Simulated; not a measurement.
# CH6SiSn: single points with varied inputs

How do the results and run time of CH6SiSn respond when the settings are drawn wide?

Computed with an electronic-structure code, Gaussian basis. Level: the settings change from run to run.

2 further runs of the same task are left out: 2 for a known fault of the program.

## 1. The geometry

The structure was relaxed beforehand with PBE0-D4 in a triple-zeta def2 set. Sn takes a core potential in def2 sets; no spin-orbit term is included.

SMILES `[CH2]1[SiH2][SnH2]1`, 9 atoms, charge 0, spin multiplicity 1.

Atoms are counted from 1 here; the program's logs count them from 0.

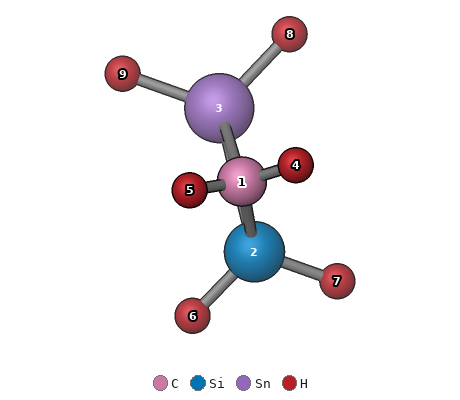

The geometry (carbon pink, silicon blue, tin purple, hydrogen red); atoms are numbered from 1 in the order of the file.

As a file:

```tsv
atom	x (Å)	y (Å)	z (Å)
C1	-0.7747	0.0891	-0.6869
Si2	0.8579	0.9313	-0.3559
Sn3	0.1146	-0.9457	1.0688
H4	-0.8605	-0.5123	-1.5884
H5	-1.6837	0.6497	-0.4838
H6	0.8222	2.3207	0.1619
H7	1.9460	0.7300	-1.3434
H8	0.4827	-2.5690	0.7376
H9	-0.8160	-0.7399	2.4730
```

## 2. revPBE0/STO-3G

This run has a point charge of 2.00 e beside it, the search for lower states set to off.

The input, in.yaml:

```yaml
crystal:
  periodic: [false, false, false]
  atoms:
    - {symbol: C, position_ang: [-0.774686, 0.089128, -0.686908]}
    - {symbol: Si, position_ang: [0.857940, 0.931340, -0.355899]}
    - {symbol: Sn, position_ang: [0.114619, -0.945703, 1.068835]}
    - {symbol: H, position_ang: [-0.860542, -0.512293, -1.588441]}
    - {symbol: H, position_ang: [-1.683734, 0.649703, -0.483777]}
    - {symbol: H, position_ang: [0.822204, 2.320684, 0.161890]}
    - {symbol: H, position_ang: [1.946048, 0.729965, -1.343388]}
    - {symbol: H, position_ang: [0.482664, -2.569020, 0.737648]}
    - {symbol: H, position_ang: [-0.816014, -0.739904, 2.473042]}
basis:
  gaussian: {orbitals: STO-3G, point_charges: [{charge: 2.00, position_ang: [4.885, -0.330, -0.821]}]}
hamiltonian: {xc: {name: revPBE0}}
scf: {lower_state_search: off}
output: {forces: true}
```

On the command line:

```console
dft run in.yaml --threads 2 --pin off --events-out ev --progress --plain --max-ram 4352MiB
```

What it wrote:

```text
Functional definition: revPBE0
  name "revPBE0"
  cite "Zhang & Yang, Phys. Rev. Lett. 80, 890 (1998) doi:10.1103/PhysRevLett.80.890"
  cite "Adamo & Barone, J. Chem. Phys. 110, 6158 (1999) doi:10.1063/1.478522"
  cite "Perdew, Burke & Ernzerhof, Phys. Rev. Lett. 77, 3865 (1996) doi:10.1103/PhysRevLett.77.3865"
  parameter a = 0.25
  parameter kappa = 1.245
  parameter beta = 0.06672455060314922
  exchange = (1 - a)*pbe_x(kappa = kappa, mu = beta*pi^2/3) + a*exact_x
  correlation = pbe_c(beta = beta)
these checks for a lower state are left out or cut short: stability, starts, cluster_reference, orbital_swaps, neighbouring_geometries, increment
610 factors; integrals over basis functions are off by at most 3.3e-5 eV
mean field evaluation 1: about -171228.2163 eV, gradient 1.5e1 eV
mean field evaluation 2: about -171228.3026 eV, gradient 1.5e1 eV
mean field evaluation 4: about -171229.0256 eV, gradient 4.0e-1 eV
mean field evaluation 8: about -171228.9411 eV, gradient 1.0e-2 eV
mean field -171228.94114293 eV, -6292.5475238578 hartree, gradient 7.2e-6 eV, S^2 0.000000; 0 other end points of the search recorded, 0 dependent functions left out
the calculation of the forces begins
reference -171228.94116408 eV, -6292.5475246351 hartree; 38, 38 occupied and 9, 9 virtual orbitals, 610 factors
Total energy: -171228.94116408 eV, -6292.5475246351 hartree
Atom 0 at    -0.774686     0.089128    -0.686908 Å, force     0.681744    -0.838522     1.010460 eV/Å
Atom 1 at     0.857940     0.931340    -0.355899 Å, force    -0.255626    -0.044674     0.831040 eV/Å
Atom 2 at     0.114619    -0.945703     1.068835 Å, force    -1.080649     0.085021    -0.618342 eV/Å
Atom 3 at    -0.860542    -0.512293    -1.588441 Å, force    -0.070612    -0.002154    -0.250617 eV/Å
Atom 4 at    -1.683734     0.649703    -0.483777 Å, force    -0.101791     0.222407    -0.103285 eV/Å
Atom 5 at     0.822204     2.320684     0.161890 Å, force     0.261238    -0.757392    -0.464634 eV/Å
Atom 6 at     1.946048     0.729965    -1.343388 Å, force    -0.118912     0.075833     0.470019 eV/Å
Atom 7 at     0.482664    -2.569020     0.737648 Å, force     0.025711     1.182222     0.114737 eV/Å
Atom 8 at    -0.816014    -0.739904     2.473042 Å, force     0.841857     0.002751    -0.890790 eV/Å
Dipole moment:    -0.180346     0.004965     0.219607 e Å
Checks for a lower state left out: stability, starts, cluster_reference, orbital_swaps, neighbouring_geometries, increment
```

It took 0.9 s on 2 threads of Intel Xeon Platinum 8488C, shared host.

Largest force 1.480 eV/Å, dipole 1.37 D.

## 3. MP2/STO-3G

This run has correlated electrons set to all.

Changes to in.yaml since step 2:

```diff
@@ -13,5 +13,5 @@
 basis:
-  gaussian: {orbitals: STO-3G, point_charges: [{charge: 2.00, position_ang: [4.885, -0.330, -0.821]}]}
-hamiltonian: {xc: {name: revPBE0}}
-scf: {lower_state_search: off}
+  gaussian: {orbitals: STO-3G}
+hamiltonian: {xc: {name: HF}}
+correlation: {method: mp2, electrons: all}
 output: {forces: true}
```

Launched as before.

What it wrote:

```text
Functional definition: HF
  name "HF"
  cite "Fock, Z. Phys. 61, 126 (1930) doi:10.1007/BF01340294"
  parent pbe
  exchange = exact_x
  correlation = 0
610 factors; integrals over basis functions are off by at most 3.3e-5 eV
mean field evaluation 1: about -171152.2371 eV, gradient 1.1e1 eV
mean field evaluation 2: about -171152.2331 eV, gradient 1.1e1 eV
mean field evaluation 4: about -171152.8737 eV, gradient 9.3e-1 eV
mean field evaluation 8: about -171152.8788 eV, gradient 2.0e-6 eV
mean field -171152.87884271 eV, -6289.7522858817 hartree, gradient 2.5e-6 eV, S^2 0.000000; 0 other end points of the search recorded, 0 dependent functions left out
reference -171152.87884271 eV, -6289.7522858817 hartree; 38, 38 occupied and 9, 9 virtual orbitals, 610 factors
second order -3.85128967 eV of doubles, -0.00000000 eV of singles
the calculation of the forces begins
Total energy: -171156.73013238 eV, -6289.8938181666 hartree
Atom 0 at    -0.774686     0.089128    -0.686908 Å, force     0.445910    -0.756903     1.133800 eV/Å
Atom 1 at     0.857940     0.931340    -0.355899 Å, force     0.927439     0.192712     0.487701 eV/Å
Atom 2 at     0.114619    -0.945703     1.068835 Å, force    -0.691113     0.117420    -0.646249 eV/Å
Atom 3 at    -0.860542    -0.512293    -1.588441 Å, force    -0.087715    -0.102465    -0.465757 eV/Å
Atom 4 at    -1.683734     0.649703    -0.483777 Å, force    -0.371011     0.302110    -0.087840 eV/Å
Atom 5 at     0.822204     2.320684     0.161890 Å, force     0.015250    -0.952309    -0.473842 eV/Å
Atom 6 at     1.946048     0.729965    -1.343388 Å, force    -0.817416     0.227927     0.642352 eV/Å
Atom 7 at     0.482664    -2.569020     0.737648 Å, force    -0.119435     1.060727     0.250941 eV/Å
Atom 8 at    -0.816014    -0.739904     2.473042 Å, force     0.698091    -0.089218    -0.841104 eV/Å
Dipole moment:     0.177628     0.068383     0.061407 e Å
```

Wall time 0.75 s (2 threads of Intel Xeon Platinum 8488C, shared host).

Largest force 1.434 eV/Å, dipole 0.96 D.

## 4. PBEsol/def2-SVPD

Options: D3(BJ) with three-body dispersion, relativity set to none, the search for lower states set to light.

Changes to in.yaml since step 3:

```diff
@@ -13,5 +13,5 @@
 basis:
-  gaussian: {orbitals: STO-3G}
-hamiltonian: {xc: {name: HF}}
-correlation: {method: mp2, electrons: all}
+  gaussian: {orbitals: def2-SVPD}
+hamiltonian: {xc: {name: PBEsol}, dispersion: d3bjatm, pseudopotentials: {relativity: none}}
+scf: {lower_state_search: light}
 output: {forces: true}
```

Launched as before.

What it wrote:

```text
Functional definition: PBEsol
  name "PBEsol"
  cite "Perdew et al., Phys. Rev. Lett. 100, 136406 (2008) doi:10.1103/PhysRevLett.100.136406"
  cite "Perdew, Burke & Ernzerhof, Phys. Rev. Lett. 77, 3865 (1996) doi:10.1103/PhysRevLett.77.3865"
  parent pbesol
  exchange = pbesol_x
  correlation = pbesol_c
1134 factors; their error is unknown
mean field evaluation 1: about -14797.0528 eV, gradient 6.1e1 eV
mean field evaluation 2: about -14763.6136 eV, gradient 1.0e2 eV
mean field evaluation 4: about -14806.4979 eV, gradient 7.6e0 eV
mean field evaluation 8: about -14806.7654 eV, gradient 2.3e-1 eV
mean field evaluation 16: about -14806.7405 eV, gradient 6.6e-5 eV
mean field -14806.74052441 eV, -544.1376779030 hartree, gradient 1.4e-5 eV, S^2 0.000000; 0 other end points of the search recorded, 0 dependent functions left out
the calculation of the forces begins
reference -14806.74057213 eV, -544.1376796566 hartree; 24, 24 occupied and 100, 100 virtual orbitals, 1134 factors
Total energy: -14806.82437682 eV, -544.1407594220 hartree
Atom 0 at    -0.774686     0.089128    -0.686908 Å, force     0.194503    -0.033259     0.181176 eV/Å
Atom 1 at     0.857940     0.931340    -0.355899 Å, force     0.124581     0.047301     0.043773 eV/Å
Atom 2 at     0.114619    -0.945703     1.068835 Å, force     0.130190    -0.086918     0.186641 eV/Å
Atom 3 at    -0.860542    -0.512293    -1.588441 Å, force    -0.060705    -0.364570    -0.527900 eV/Å
Atom 4 at    -1.683734     0.649703    -0.483777 Å, force    -0.545299     0.321230     0.121551 eV/Å
Atom 5 at     0.822204     2.320684     0.161890 Å, force    -0.016931     0.314379     0.143081 eV/Å
Atom 6 at     1.946048     0.729965    -1.343388 Å, force     0.255798    -0.070952    -0.221284 eV/Å
Atom 7 at     0.482664    -2.569020     0.737648 Å, force     0.038627    -0.176216    -0.069908 eV/Å
Atom 8 at    -0.816014    -0.739904     2.473042 Å, force    -0.120764     0.049005     0.142872 eV/Å
Dipole moment:    -0.035924     0.028815    -0.056736 e Å
```

It took 1.4 s on 2 threads of Intel Xeon Platinum 8488C, shared host.

Largest force 0.644 eV/Å, dipole 0.35 D.

## 5. CCSD/ANO-RCC-VTZP

Changes to in.yaml since step 4:

```diff
@@ -13,5 +13,4 @@
 basis:
-  gaussian: {orbitals: def2-SVPD}
-hamiltonian: {xc: {name: PBEsol}, dispersion: d3bjatm, pseudopotentials: {relativity: none}}
-scf: {lower_state_search: light}
-output: {forces: true}
+  gaussian: {orbitals: ANO-RCC-VTZP}
+hamiltonian: {xc: {name: HF}}
+correlation: {method: ccsd}
```

Same command.

What it wrote:

```text
Functional definition: HF
  name "HF"
  cite "Fock, Z. Phys. 61, 126 (1930) doi:10.1007/BF01340294"
  parent pbe
  exchange = exact_x
  correlation = 0
1395 factors; integrals over basis functions are off by at most 8.9e-4 eV
mean field evaluation 1: about -176996.1893 eV, gradient 3.2e1 eV
mean field evaluation 2: about -176996.2355 eV, gradient 3.2e1 eV
mean field evaluation 4: about -176999.2270 eV, gradient 3.6e0 eV
mean field evaluation 8: about -176999.2829 eV, gradient 1.8e-1 eV
mean field evaluation 16: about -176998.2247 eV, gradient 2.0e1 eV
mean field -176999.28313579 eV, -6504.6036808170 hartree, gradient 3.2e-6 eV, S^2 0.000000; 0 other end points of the search recorded, 0 dependent functions left out
24 core orbitals not correlated: weight in the atoms' cores, before any rotation towards them, 1.000 or more for the frozen orbitals, at most 0.000 for the correlated occupied ones
reference -176999.28313579 eV, -6504.6036808170 hartree; 14, 14 occupied and 178, 178 virtual orbitals, 1395 factors
second order -22.92990522 eV of doubles, -0.00000000 eV of singles
cycle   1  -22.36900679 eV  change    5.6e-1 eV  update   1.1e-1
cycle   2  -22.98569469 eV  change   -6.2e-1 eV  update   3.1e-2
cycle   3  -23.06378861 eV  change   -7.8e-2 eV  update   1.6e-2
cycle   4  -23.04345566 eV  change    2.0e-2 eV  update   4.0e-3
cycle   5  -23.04294345 eV  change    5.1e-4 eV  update   1.9e-3
cycle   6  -23.04447028 eV  change   -1.5e-3 eV  update   6.2e-4
cycle   7  -23.04388192 eV  change    5.9e-4 eV  update   2.7e-4
cycle   8  -23.04389958 eV  change   -1.8e-5 eV  update   9.0e-5
cycle   9  -23.04397669 eV  change   -7.7e-5 eV  update   3.2e-5
cycle  10  -23.04394113 eV  change    3.6e-5 eV  update   1.1e-5
cycle  11  -23.04395208 eV  change   -1.1e-5 eV  update   4.9e-6
Total energy: -177022.32708787 eV, -6505.4505304363 hartree
Relativity: scalar
```

Wall time 36 s (2 threads of Intel Xeon Platinum 8488C, shared host); peak memory 2.8 GiB.

T1 0.013.

## 6. PBEsol/def2-TZVPD

Changes to in.yaml since step 5:

```diff
@@ -13,4 +13,4 @@
 basis:
-  gaussian: {orbitals: ANO-RCC-VTZP}
-hamiltonian: {xc: {name: HF}}
-correlation: {method: ccsd}
+  gaussian: {orbitals: def2-TZVPD}
+hamiltonian: {xc: {name: PBEsol}}
+output: {forces: true}
```

Launched as before.

What it wrote:

```text
Functional definition: PBEsol
  name "PBEsol"
  cite "Perdew et al., Phys. Rev. Lett. 100, 136406 (2008) doi:10.1103/PhysRevLett.100.136406"
  cite "Perdew, Burke & Ernzerhof, Phys. Rev. Lett. 77, 3865 (1996) doi:10.1103/PhysRevLett.77.3865"
  parent pbesol
  exchange = pbesol_x
  correlation = pbesol_c
1159 factors; their error is unknown
mean field evaluation 1: about -14798.2104 eV, gradient 7.2e1 eV
mean field evaluation 2: about -14752.2179 eV, gradient 1.3e2 eV
mean field evaluation 4: about -14810.6451 eV, gradient 1.1e1 eV
mean field evaluation 8: about -14810.9401 eV, gradient 9.9e-2 eV
mean field evaluation 16: about -14810.9204 eV, gradient 1.9e-4 eV
mean field -14810.92036189 eV, -544.2912840971 hartree, gradient 2.8e-5 eV, S^2 0.000000; 0 other end points of the search recorded, 0 dependent functions left out
the calculation of the forces begins
reference -14810.92042040 eV, -544.2912862472 hartree; 24, 24 occupied and 166, 166 virtual orbitals, 1159 factors
Total energy: -14810.92042040 eV, -544.2912862472 hartree
Atom 0 at    -0.774686     0.089128    -0.686908 Å, force     0.212977     0.000459     0.159730 eV/Å
Atom 1 at     0.857940     0.931340    -0.355899 Å, force    -0.080586    -0.098561     0.044145 eV/Å
Atom 2 at     0.114619    -0.945703     1.068835 Å, force     0.078111     0.047354     0.006163 eV/Å
Atom 3 at    -0.860542    -0.512293    -1.588441 Å, force    -0.027530    -0.198218    -0.273604 eV/Å
Atom 4 at    -1.683734     0.649703    -0.483777 Å, force    -0.285642     0.167823     0.071930 eV/Å
Atom 5 at     0.822204     2.320684     0.161890 Å, force    -0.005945     0.204055     0.092025 eV/Å
Atom 6 at     1.946048     0.729965    -1.343388 Å, force     0.168528    -0.042307    -0.140799 eV/Å
Atom 7 at     0.482664    -2.569020     0.737648 Å, force     0.015048    -0.104051    -0.039822 eV/Å
Atom 8 at    -0.816014    -0.739904     2.473042 Å, force    -0.074961     0.023446     0.080231 eV/Å
Dipole moment:    -0.039031     0.028501    -0.058730 e Å
```

It took 2.3 s on 2 threads of Intel Xeon Platinum 8488C, shared host.

Largest force 0.339 eV/Å, dipole 0.37 D.

## 7. r2SCAN/def2-TZVP

Options: unrestricted orbitals, a point charge of 1.00 e beside it, rVV10 dispersion, high accuracy.

Changes to in.yaml since step 6:

```diff
@@ -13,4 +13,6 @@
 basis:
-  gaussian: {orbitals: def2-TZVPD}
-hamiltonian: {xc: {name: PBEsol}}
+  gaussian: {orbitals: def2-TZVP, point_charges: [{charge: 1.00, position_ang: [5.522, 0.580, -0.643]}]}
+magnetization: {spin_polarized: true, initial_magnetization: 0}
+hamiltonian: {xc: {name: r2SCAN}, dispersion: rvv10}
+accuracy: high
 output: {forces: true}
```

Launched as before.

What it wrote:

```text
Functional definition: r2SCAN+rVV10
  name "r2SCAN+rVV10"
  cite "Furness, Kaplan, Ning, Perdew & Sun, J. Phys. Chem. Lett. 11, 8208 (2020) doi:10.1021/acs.jpclett.0c02405"
  cite "Furness, Kaplan, Ning, Perdew & Sun, J. Phys. Chem. Lett. 11, 9248 (2020) doi:10.1021/acs.jpclett.0c03077"
  cite "Vydrov & Van Voorhis, J. Chem. Phys. 133, 244103 (2010) doi:10.1063/1.3521275"
  cite "Sabatini, Gorni & de Gironcoli, Phys. Rev. B 87, 041108(R) (2013) doi:10.1103/PhysRevB.87.041108"
  cite "Ning et al., Phys. Rev. B 106, 075422 (2022) doi:10.1103/PhysRevB.106.075422"
  parent "r2scan"
  parameter k0 = 0.174
  parameter k1 = 0.065
  parameter a1 = 4.9479
  exchange = r2scan_x(k0 = k0, k1 = k1, a1 = a1)
  correlation = r2scan_c + rvv10(11.95, 0.0093)
2995 factors; integrals over basis functions are off by at most 3.6e-9 eV
mean field evaluation 1: about -14832.0216 eV, gradient 4.5e1 eV
mean field evaluation 2: about -14802.6665 eV, gradient 7.5e1 eV
mean field evaluation 4: about -14841.8791 eV, gradient 4.8e0 eV
mean field evaluation 8: about -14841.9672 eV, gradient 5.7e-1 eV
mean field evaluation 16: about -14841.9693 eV, gradient 7.2e-5 eV
mean field -14841.96929209 eV, -545.4323112361 hartree, gradient 6.0e-8 eV, S^2 0.000000; 0 other end points of the search recorded, 0 dependent functions left out
the calculation of the forces begins
reference -14841.96929798 eV, -545.4323114528 hartree; 24, 24 occupied and 130, 130 virtual orbitals, 2995 factors
Total energy: -14841.96929798 eV, -545.4323114528 hartree
Atom 0 at    -0.774686     0.089128    -0.686908 Å, force     0.198372     0.002073    -0.020098 eV/Å
Atom 1 at     0.857940     0.931340    -0.355899 Å, force    -0.383587     0.061751     0.122108 eV/Å
Atom 2 at     0.114619    -0.945703     1.068835 Å, force    -0.175365    -0.200574     0.154234 eV/Å
Atom 3 at    -0.860542    -0.512293    -1.588441 Å, force    -0.003868    -0.025634     0.009578 eV/Å
Atom 4 at    -1.683734     0.649703    -0.483777 Å, force     0.027713     0.037324     0.005781 eV/Å
Atom 5 at     0.822204     2.320684     0.161890 Å, force     0.110776     0.012019    -0.053020 eV/Å
Atom 6 at     1.946048     0.729965    -1.343388 Å, force     0.203943     0.036305    -0.136242 eV/Å
Atom 7 at     0.482664    -2.569020     0.737648 Å, force     0.042755     0.033238    -0.040869 eV/Å
Atom 8 at    -0.816014    -0.739904     2.473042 Å, force     0.088007     0.048941    -0.048288 eV/Å
Dipole moment:    -0.408574    -0.071219     0.062378 e Å
```

It took 29 s on 2 threads of Intel Xeon Platinum 8488C, shared host; peak memory 0.9 GiB.

Largest force 0.407 eV/Å, dipole 2.01 D, ⟨S²⟩ 0.000.

## 8. r2SCAN0/def2-mTZVP

Options: a point charge of 1.00 e beside it, D3(BJ) dispersion.

Changes to in.yaml since step 7:

```diff
@@ -13,6 +13,3 @@
 basis:
-  gaussian: {orbitals: def2-TZVP, point_charges: [{charge: 1.00, position_ang: [5.522, 0.580, -0.643]}]}
-magnetization: {spin_polarized: true, initial_magnetization: 0}
-hamiltonian: {xc: {name: r2SCAN}, dispersion: rvv10}
-accuracy: high
-output: {forces: true}
+  gaussian: {orbitals: def2-mTZVP, point_charges: [{charge: 1.00, position_ang: [4.783, 0.123, 0.806]}]}
+hamiltonian: {xc: {name: r2SCAN0}, dispersion: d3bj}
```

The command is unchanged.

What it wrote:

```text
Warning: the engine holds no damping parameters fitted to this dispersion correction and functional, so the run takes those fitted to r2scan0 beside the three-body term, which d3bj leaves out (hamiltonian.dispersion, under Limitations)
Functional definition: r2SCAN0
  name "r2SCAN0"
  cite "Bursch, Neugebauer, Ehlert & Grimme, J. Chem. Phys. 156, 134105 (2022) doi:10.1063/5.0086040"
  cite "Furness, Kaplan, Ning, Perdew & Sun, J. Phys. Chem. Lett. 11, 8208 (2020) doi:10.1021/acs.jpclett.0c02405"
  cite "Furness, Kaplan, Ning, Perdew & Sun, J. Phys. Chem. Lett. 11, 9248 (2020) doi:10.1021/acs.jpclett.0c03077"
  parent r2scan
  parameter a = 0.25
  parameter k0 = 0.174
  parameter k1 = 0.065
  parameter a1 = 4.9479
  exchange = (1 - a)*r2scan_x(k0 = k0, k1 = k1, a1 = a1) + a*exact_x
  correlation = r2scan_c
1099 factors; their error is unknown
mean field evaluation 1: about -14835.9625 eV, gradient 5.1e1 eV
mean field evaluation 2: about -14826.4158 eV, gradient 7.0e1 eV
mean field evaluation 4: about -14842.2981 eV, gradient 1.6e0 eV
mean field evaluation 8: about -14842.4395 eV, gradient 4.1e-2 eV
mean field -14842.43952515 eV, -545.4495919823 hartree, gradient 2.5e-5 eV, S^2 0.000000; 0 other end points of the search recorded, 0 dependent functions left out
reference -14842.43953873 eV, -545.4495924814 hartree; 24, 24 occupied and 71, 71 virtual orbitals, 1099 factors
Total energy: -14842.50382301 eV, -545.4519548850 hartree
```

Wall time 1.6 s (2 threads of Intel Xeon Platinum 8488C, shared host).

## 9. All runs side by side

```tsv
level	charge	multiplicity	geometry	functions	energy (eV)	time
revPBE0/STO-3G	0	1	relaxed, point charge	47	-171228.941	0.9 s
MP2/STO-3G	0	1	relaxed	47	-171156.730	0.75 s
PBEsol/def2-SVPD	0	1	relaxed	124	-14806.824	1.4 s
CCSD/ANO-RCC-VTZP	0	1	relaxed	216	-177022.327	36 s
PBEsol/def2-TZVPD	0	1	relaxed	190	-14810.920	2.3 s
r2SCAN/def2-TZVP	0	1	relaxed, point charge	154	-14841.969	29 s
r2SCAN0/def2-mTZVP	0	1	relaxed, point charge	95	-14842.504	1.6 s
```

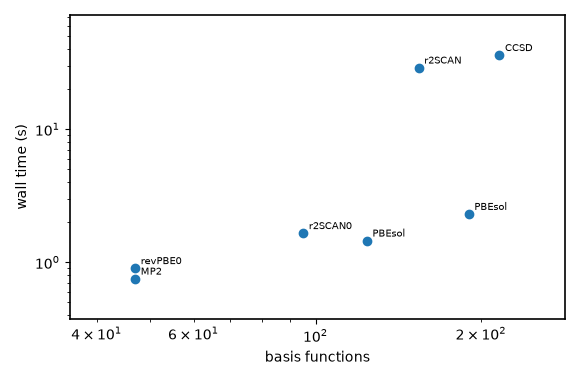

Wall time against the number of basis functions (shared host).

## 10. What came out

```
                                         quantity                    value
                                             runs                        7
                                         quickest       MP2/STO-3G, 0.75 s
                                          slowest  CCSD/ANO-RCC-VTZP, 36 s
spread of total energies, same state and geometry              162215.5 eV
                  dipole, same state and geometry           0.35 to 0.96 D
```

What this shows: CCSD/ANO-RCC-VTZP took 48 times as long as MP2/STO-3G. The jobs differ in tasks and options as well as level. Total energies at one charge and spin differ by 162216 eV between levels, so only differences within one level mean anything. Some of these runs are scalar-relativistic and others not, which shifts the totals of all-electron atoms past neon by eV; core potentials, where a basis has them, take the core out of the total altogether. At the PBE0-D4/def2-TZVP geometry and in the same state, runs without warnings or point charges leave forces up to 1.43 eV/Å (MP2/STO-3G). At that geometry and state the dipole changes by 174 % between the lowest and highest value.
